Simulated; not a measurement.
## Field-gradient calculation, with input and output: Li6TeO6

The run: field-gradient calculation of Li6TeO6 (R-3, 13 atoms in the cell). Method and program: DFT, PBE, plane-wave PAW, default files, scalar-relativistic, frozen cores, no spin polarisation.

The structure derives from an entry of the Crystallography Open Database. Figures and captions count atoms from 1; the log counts them from 0 in places.

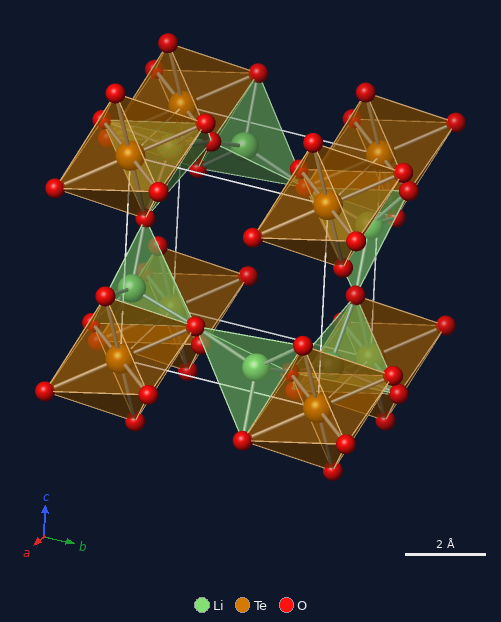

Figure 1. The input geometry (polyhedral view of the cell of the calculation, seen slightly off an axis; polyhedra are completed across the faces of the cell).

The input:
```yaml
crystal:
  lattice:
    - [3.9609992966, 2.2868840102, 2.31867]
    - [-3.9609992966, 2.2868840102, 2.31867]
    - [0.0, -4.5737680203, 2.31867]
  atoms:
    - { symbol: Li, position: [0.12, 0.99, 0.68] }
    - { symbol: Li, position: [0.68, 0.12, 0.99] }
    - { symbol: Li, position: [0.99, 0.68, 0.12] }
    - { symbol: Li, position: [0.88, 0.01, 0.32] }
    - { symbol: Li, position: [0.32, 0.88, 0.01] }
    - { symbol: Li, position: [0.01, 0.32, 0.88] }
    - { symbol: Te, position: [0.0, 0.0, 0.0] }
    - { symbol: O, position: [0.36, 0.24, 0.97] }
    - { symbol: O, position: [0.97, 0.36, 0.24] }
    - { symbol: O, position: [0.24, 0.97, 0.36] }
    - { symbol: O, position: [0.64, 0.76, 0.03] }
    - { symbol: O, position: [0.03, 0.64, 0.76] }
    - { symbol: O, position: [0.76, 0.03, 0.64] }
kpoints:
  mp_grid: { grid: [5, 5, 5] }
scf:
  occupations: { method: fermi_dirac, width: 0.02 }
hamiltonian:
  xc: pbe
  pseudopotentials: { kind: paw, frozen_core: stored }
output:
  forces: true
  stress: true
  populations: true
  efg: { quadrupole_moments_barn: { Li: -0.0401, O: -0.02558 } }
```

Machine: 1 thread of AMD EPYC (Zen 4), 64 GiB of memory available, shared host.

Launch command:
```bash
dft run input.yaml --threads 1 --pin off --max-ram 3072MiB --backend cpu --events-out ev --progress --plain --runs-dir out
```

The program's output:
```
Te: output.efg is read without spin–orbit coupling, which moves field gradients at and beside such atoms by some per cent and up to a factor of two; PAW files take it under magnetization.noncollinear and magnetization.spin_orbit
Engine: dft, x86_64-unknown-linux-gnu
Pseudopotentials: kind: paw
Pseudopotential: Li, paw, valence charge 3, recommended cutoff 420 eV (normal), Li.paw
Pseudopotential: Te, paw, valence charge 16, recommended cutoff 420 eV (normal), Te.paw
Pseudopotential: O, paw, valence charge 6, recommended cutoff 420 eV (normal), O.paw
Functional definition: PBE
  parameter kappa = 0.804
  parameter beta = 0.06672455060314922
  exchange = pbe_x(kappa = kappa, mu = beta*pi^2/3)
  correlation = pbe_c(beta = beta)
Crystal: 13 atoms, lattice volume = 126.020 Å³
Basis set: ecut = 420 eV, 2485 PW (Γ), exchange–correlation on 72×72×72 points (8 copies of the dense FFT grid, shifted against one another)
Bands: 48, of which v1, the nominal top of the filled ones, is band 35 counted from 1 (34 counted from 0)
Symmetry: 6 space group operations
Space group: R-3 (ITA 148), of the structure as read, at distance tolerance 5.0e-5 Å
k-points: 23 of 125
Non-local potential: Li, projectors of the file, l = 0: 3, l = 1: 2, l = 2: 1
Non-local potential: Te, projectors of the file, l = 0: 2, l = 1: 2, l = 2: 2, l = 3: 2
Non-local potential: O, projectors of the file, l = 0: 2, l = 1: 2, l = 2: 1
PAW form: soft (Blöchl's): semilocal exchange-correlation on the pseudo side does not see the compensation charge
PAW one-centre angular grid: Li, 110 points (default); XC on 64 Gauss nodes
PAW one-centre angular grid: Te, 590 points (default); XC on 64 Gauss nodes
PAW one-centre angular grid: O, 110 points (default); XC on 64 Gauss nodes
Initial density: superposition of atomic densities (neutral atoms: chi_scale 0, normalization atom), corrected by the library's trained network
Initial wavefunctions: pseudopotential atomic-orbital guess
Functional: x = pbe(κ = 0.804, μ = 0.2195149727645171), c = pbe(β = 0.06672455060314922)
SCF iter   1: F=—  HF=-11598.319495 eV  |F-HF|=—  |Δ(HF+E_count)|=         —  Δρ=1.13e-2  dr2=2.10e-1  ethr=1.77e-3  ⟨swp⟩=8.3  Hψ=5519  notcnv=0  defer=65
preconditioner: auto → Resta (q_TF=auto, 2.474 Å⁻¹)  ε∞=3.3  [insulator: Δε(μ)=1.767 eV  Ē_g=15.043 eV  σ=0.020 eV  W_gap=1.00  n_scr=24 (ndim 8)  ℏωp=22.9 eV  f_vac=0.156  D(μ)=0.00/eV (n_scr^D=0)  ε∞_Penn≈3.3  vacuum switching on, ρ_ref=1.6e-2 e/Å³]
SCF iter   2: F=—  HF=-11598.282286 eV  |F-HF|=—  |Δ(HF+E_count)|=   3.72e-2  Δρ=5.94e-3  dr2=2.32e-2  ethr=2.99e-4  ⟨swp⟩=3.0  Hψ=1833  notcnv=0  defer=195
SCF iter   3: F=—  HF=-11598.281389 eV  |F-HF|=—  |Δ(HF+E_count)|=   8.97e-4  Δρ=2.34e-3  dr2=5.31e-3  ethr=3.31e-5  ⟨swp⟩=2.4  Hψ=1424  notcnv=0  defer=195
SCF iter   4: F=—  HF=-11598.280120 eV  |F-HF|=—  |Δ(HF+E_count)|=   1.27e-3  Δρ=4.60e-4  dr2=3.25e-4  ethr=7.59e-6  ⟨swp⟩=2.1  Hψ=1346  notcnv=0  defer=195
SCF iter   5: F=—  HF=-11598.280204 eV  |F-HF|=—  |Δ(HF+E_count)|=   8.46e-5  Δρ=1.09e-4  dr2=1.96e-5  ethr=4.64e-7  ⟨swp⟩=2.2  Hψ=1314  notcnv=0  defer=195
SCF iter   6: F=—  HF=-11598.280159 eV  |F-HF|=—  |Δ(HF+E_count)|=   4.56e-5  Δρ=2.35e-5  dr2=6.35e-7  ethr=2.80e-8  ⟨swp⟩=2.2  Hψ=1492  notcnv=0  defer=195
SCF iter   7: F=-11598.280159 eV  HF=-11598.280159 eV  |F-HF|=8.48e-10  |Δ(HF+E_count)|=   2.46e-7  Δρ=5.67e-6  dr2=3.95e-8  ethr=1.43e-10  ⟨swp⟩=13.5  Hψ=6251  notcnv=0
SCF 1 converged in 7 iterations: F = -11598.280159 eV  dr2 = 3.95e-8
  greatest PAW one-centre occupation: 1.000 electrons in one spin orbital (limit 2), on the Li atom at site 4 (counted from 0), in its partial waves of l = 0
```

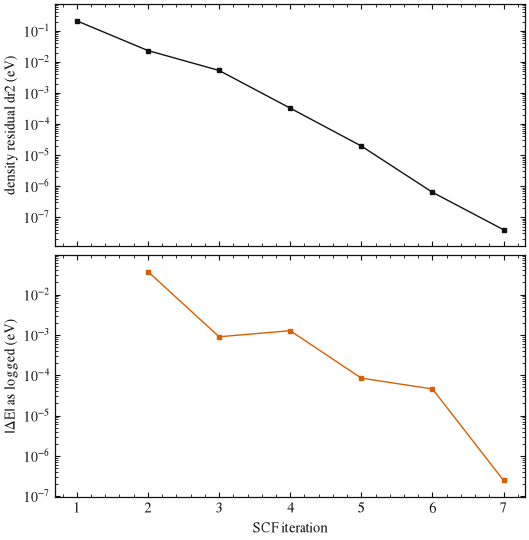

Figure 2. Convergence of the self-consistent field: density residual dr2 and size of the energy change against the SCF iteration. The residual falls at every step.

```
SCF converged after 7 iterations
Free energy (F): -11598.280159 eV
Harris-Foulkes:  -11598.280159 eV  (|F-HF|=8.48e-10)
Internal energy: -11598.280159 eV  (E = F + TS)
E sigma→0 (E₀):  -11598.280159 eV
Fermi energy:    4.697863 eV
--- Per-component energies (eV) ---
  E_band       = -943.880093
  E_kinetic    = 1404.131445
  E_local      = -5790.282954  (includes V_loc(G=0)·N_el)
  E_nonlocal   = -213.996633
  E_hartree    = 2549.634911
  E_xc         = -646.401861
  E_vxc        = -772.053386  (∫ρ·V_xc dr)
  E_paw        = -5738.616124  (= ΣΔE_a)
  E_vpaw       = -670.968860  (= ΣTr[D̂ρ^β])
  E_aug_tail   = 0.013742  (compensation charges beyond the density's cutoff)
  E_ewald      = -3162.762686
  E_smearing   = -0.000000  (= −TS)
  E_closure    = 0.000000  (closes the sum)
  Σ components = -11598.280159   (vs F -11598.280159, Δ=0.00e0)
--- Forces (eV/Å), atoms counted from 1 ---
  atom   1  Li     3.50069937     8.56527808    -3.07831121
  atom   2  Li    -9.16809809    -1.25094445    -3.07831121
  atom   3  Li     5.66739872    -7.31433363    -3.07831121
  atom   4  Li    -3.50069937    -8.56527808     3.07831121
  atom   5  Li     9.16809809     1.25094445     3.07831121
  atom   6  Li    -5.66739872     7.31433363     3.07831121
  atom   7  Te     0.00000000     0.00000000    -0.00000000
  atom   8  O     -0.36338400    -1.39189626    -2.98634911
  atom   9  O      1.38710952     0.38124835    -2.98634911
  atom  10  O     -1.02372552     1.01064791    -2.98634911
  atom  11  O      0.36338400     1.39189626     2.98634911
  atom  12  O     -1.38710952    -0.38124835     2.98634911
  atom  13  O      1.02372552    -1.01064791     2.98634911
  max |Σ_I F_I| component: 2.66e-15 eV/Å
--- Stress (GPa, compression-positive) ---
       62.754841       0.000014      -0.000000
       -0.000014      62.754841      -0.000000
        0.000000      -0.000000      -5.799420
  P = ⅓ Tr σ = 39.9034 GPa (399.034 kbar)
--- PAW observables at the nuclei: V_zz in 10²¹ V/m², potentials from the cell's mean, atoms counted from 1 ---
  atom   1  Li V_zz =    +0.964091   η = 0.4415   by run symmetry: allowed   C_q = -0.9348 MHz
            electrostatic potential = -167.684605 V   contact ρ = none
  atom   2  Li V_zz =    +0.964091   η = 0.4415   by run symmetry: allowed   C_q = -0.9348 MHz
            electrostatic potential = -167.684605 V   contact ρ = none
  atom   3  Li V_zz =    +0.964091   η = 0.4415   by run symmetry: allowed   C_q = -0.9348 MHz
            electrostatic potential = -167.684605 V   contact ρ = none
  atom   4  Li V_zz =    +0.964091   η = 0.4415   by run symmetry: allowed   C_q = -0.9348 MHz
            electrostatic potential = -167.684605 V   contact ρ = none
  atom   5  Li V_zz =    +0.964091   η = 0.4415   by run symmetry: allowed   C_q = -0.9348 MHz
            electrostatic potential = -167.684605 V   contact ρ = none
  atom   6  Li V_zz =    +0.964091   η = 0.4415   by run symmetry: allowed   C_q = -0.9348 MHz
            electrostatic potential = -167.684605 V   contact ρ = none
  atom   7  Te V_zz =   +27.315031   η = 0.0000   by run symmetry: allowed
            electrostatic potential = -8639.941124 V   contact ρ = none
  atom   8  O  V_zz =   +18.621196   η = 0.2909   by run symmetry: allowed   C_q = -11.5176 MHz
            electrostatic potential = -620.157811 V   contact ρ = none
  atom   9  O  V_zz =   +18.621196   η = 0.2909   by run symmetry: allowed   C_q = -11.5176 MHz
            electrostatic potential = -620.157811 V   contact ρ = none
  atom  10  O  V_zz =   +18.621196   η = 0.2909   by run symmetry: allowed   C_q = -11.5176 MHz
            electrostatic potential = -620.157811 V   contact ρ = none
  atom  11  O  V_zz =   +18.621196   η = 0.2909   by run symmetry: allowed   C_q = -11.5176 MHz
            electrostatic potential = -620.157811 V   contact ρ = none
  atom  12  O  V_zz =   +18.621196   η = 0.2909   by run symmetry: allowed   C_q = -11.5176 MHz
            electrostatic potential = -620.157811 V   contact ρ = none
  atom  13  O  V_zz =   +18.621196   η = 0.2909   by run symmetry: allowed   C_q = -11.5176 MHz
            electrostatic potential = -620.157811 V   contact ρ = none
--- Band table (eV; the first three rows and the last of 23) ---
  k-point 0: bands = ["-40.8921", "-40.6131", "-40.6131", "-40.5662", "-40.5662", "-40.2874", "-35.1302", "-35.1302", "-34.8706", "-34.8706", "-34.7582", "-14.5966", "-13.1695", "-12.7080", "-12.7080", "-12.3452", "-12.3452", "-6.9869", "-0.8303", "-0.8303", "-0.6787", "1.1057", "1.1057", "1.6201", "1.6201", "1.8914", "1.8914", "2.2435", "2.2542", "2.8245", "2.9522", "3.5256", "3.5256", "3.6029", "3.6029", "5.5058", "8.7595", "8.7595", "11.2074", "11.8622", "13.3468", "13.9048", "13.9048", "15.0377", "15.0377", "16.2767", "16.2767", "16.6080"]
  k-point 1: bands = ["-40.8804", "-40.6396", "-40.6132", "-40.5661", "-40.5427", "-40.2972", "-35.1303", "-35.1292", "-34.8708", "-34.8704", "-34.7579", "-14.5916", "-13.2067", "-12.7535", "-12.7275", "-12.3303", "-12.2918", "-6.8310", "-1.0435", "-0.9108", "-0.6794", "1.1227", "1.2545", "1.4006", "1.5645", "1.9497", "2.0854", "2.2513", "2.3366", "2.7408", "2.9703", "3.3916", "3.4444", "3.6413", "3.6879", "5.7173", "8.5887", "8.7130", "11.1220", "12.1633", "13.1461", "13.5768", "13.8843", "15.0327", "15.3339", "15.9889", "16.4680", "16.5988"]
  k-point 2: bands = ["-40.8584", "-40.6716", "-40.6134", "-40.5659", "-40.5170", "-40.3145", "-35.1304", "-35.1277", "-34.8712", "-34.8702", "-34.7575", "-14.5830", "-13.2687", "-12.8103", "-12.7501", "-12.3125", "-12.2220", "-6.5595", "-1.4002", "-1.0999", "-0.5863", "1.0253", "1.3781", "1.4465", "1.6401", "1.9525", "2.0152", "2.2842", "2.4782", "2.5858", "3.0449", "3.3005", "3.3491", "3.6685", "3.8168", "6.0084", "8.2916", "8.6361", "11.1390", "12.6233", "12.8724", "13.2824", "13.6587", "15.0822", "15.1890", "15.8745", "16.4350", "16.8557"]
  k-point 22: bands = ["-40.7755", "-40.7073", "-40.6772", "-40.5074", "-40.4886", "-40.3903", "-35.1267", "-35.1267", "-34.8709", "-34.8709", "-34.7560", "-14.6945", "-13.1722", "-12.7165", "-12.6713", "-12.4243", "-12.3686", "-6.1710", "-1.1159", "-1.0056", "-0.7453", "1.3125", "1.3674", "1.4889", "1.5717", "1.7685", "1.8464", "2.0552", "2.0951", "2.5855", "2.9521", "3.3065", "3.3328", "3.7781", "3.8120", "5.5185", "8.5074", "8.6232", "11.1657", "12.4247", "12.6995", "13.1624", "14.4299", "14.7490", "15.2985", "16.0159", "16.6012", "16.7945"]
--- Löwdin populations: 13 sites ---
  site symbol       q [e]
     0     Li      2.2053
     1     Li      2.2053
     2     Li      2.2053
     3     Li      2.2053
     4     Li      2.2053
     5     Li      2.2053
     6     Te     14.3233
     7      O      6.9189
     8      O      6.9189
     9      O      6.9189
    10      O      6.9189
    11      O      6.9189
    12      O      6.9189
  spilling = 0.013307 (of n_electrons = 70.000000)
```

File populations.tsv:
```
# site	symbol	l	j	q
# orbitals = lowdin
# n_electrons = 70.000000
# spilling = 0.013307
0	Li	0_1S	-	1.890133
0	Li	0_2S	-	0.315132
1	Li	0_1S	-	1.890133
1	Li	0_2S	-	0.315132
2	Li	0_1S	-	1.890133
2	Li	0_2S	-	0.315132
3	Li	0_1S	-	1.890133
3	Li	0_2S	-	0.315132
4	Li	0_1S	-	1.890133
4	Li	0_2S	-	0.315132
5	Li	0_1S	-	1.890133
5	Li	0_2S	-	0.315132
6	Te	0_5S	-	1.419181
6	Te	1_5P	-	2.906454
6	Te	2_4D	-	9.997700
7	O	0_2S	-	1.838200
7	O	1_2P	-	5.080727
8	O	0_2S	-	1.838200
8	O	1_2P	-	5.080727
9	O	0_2S	-	1.838200
9	O	1_2P	-	5.080727
10	O	0_2S	-	1.838200
10	O	1_2P	-	5.080727
11	O	0_2S	-	1.838200
11	O	1_2P	-	5.080727
12	O	0_2S	-	1.838200
12	O	1_2P	-	5.080727
```

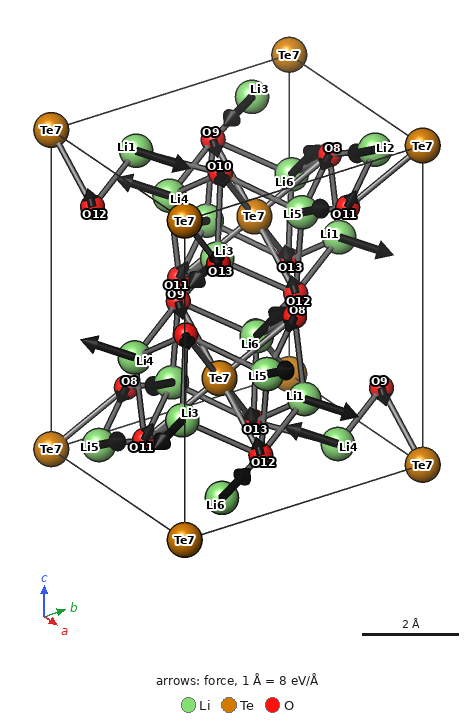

Figure 3. Forces on the atoms as black arrows (ball-and-stick view of the cell 3 times as large as that of the calculation, set on its symmetry axes, seen slightly off an axis; atoms are numbered from 1 in the order of the input). The largest act on all 6 Li atoms (9.75 eV/Å); all 6 O atoms (3.31 eV/Å). The geometry is not a stationary point of this energy.

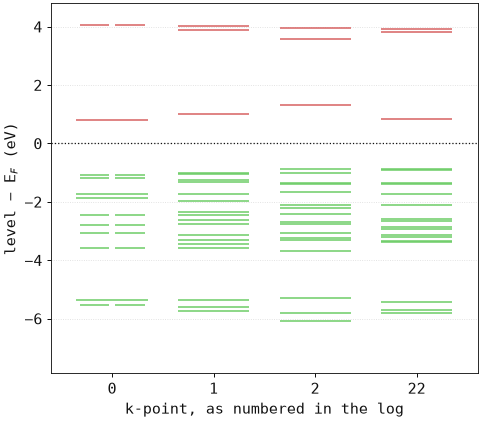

Figure 4. Kohn–Sham levels near the Fermi level (dotted) at the few k-points that the log prints; levels within 0.02 eV of each other stand side by side. Among these points the highest filled and lowest empty levels are 1.69 eV apart; the gap on the full mesh, 1.65 eV, has an edge at a point that isn't printed.

Results in brief:

- outcome: converged
- space group (tolerance 0.01 Å): R-3 (148)
- electrons treated: 70
- free energy: −11598.2802 eV
- Fermi energy: 4.698 eV
- gap on the k-point mesh: 1.65 eV
- pressure: 39.90 GPa
- field gradient V_zz (10²¹ V/m²): Li 0.96, Li 0.96, Li 0.96, Li 0.96, Li 0.96, Li 0.96, Te 27.32, O 18.62 (the first 8 of 13 sites)
- largest force (length of the vector), held atoms and coordinates included: 9.752 eV/Å
- wall time: 5.7 s
- peak memory: 0.49 GiB

Remarks:

The source structure is a doubtful database entry. The program warns: the field gradients leave out spin–orbit coupling.
